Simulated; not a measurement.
# GdVO₄: crystal structure

GdVO₄, tetragonal, space group I4₁/amd (No. 141); a = 7.187 Å and c = 6.292 Å. The picture shows the structure after relaxing cell and atoms with PBEsol.

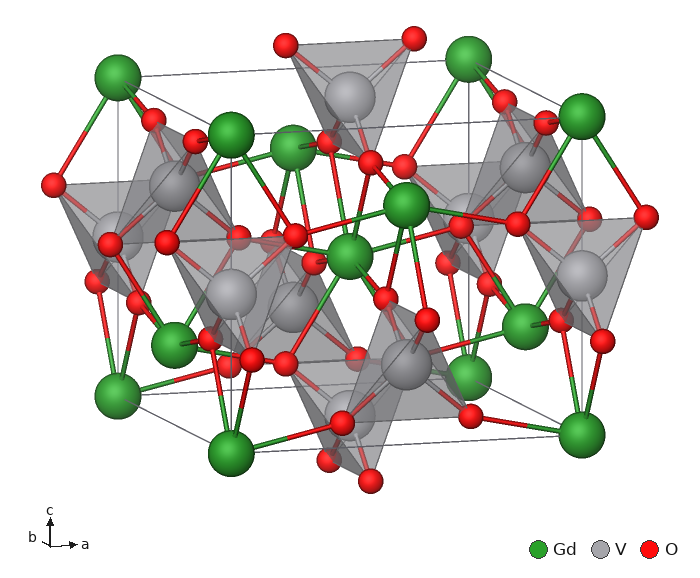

The V atoms sit inside the shaded polyhedra. The frame is the conventional cell. Atoms beyond the cell are drawn where they complete the neighbours of those inside.

Each Gd has eight O neighbours, 2.33–2.44 Å away. Each V has four O neighbours, 1.71 Å away, at the corners of a distorted tetrahedron. No two VO₄ tetrahedra have an atom in common. Each O is bound to two Gd and one V. The bonds link all atoms into one three-dimensional net.

The conventional cell holds 4 formula units in 325.0 Å³, which makes a density of 5.56 g/cm³.

Cost of the run (cell relaxation, PBEsol, spin-polarised, GdVO4, 12 atoms, k-mesh 6×6×6, cutoff 420 eV): 3.5 min of wall time on 4 threads of Arm Neoverse V1, shared host.
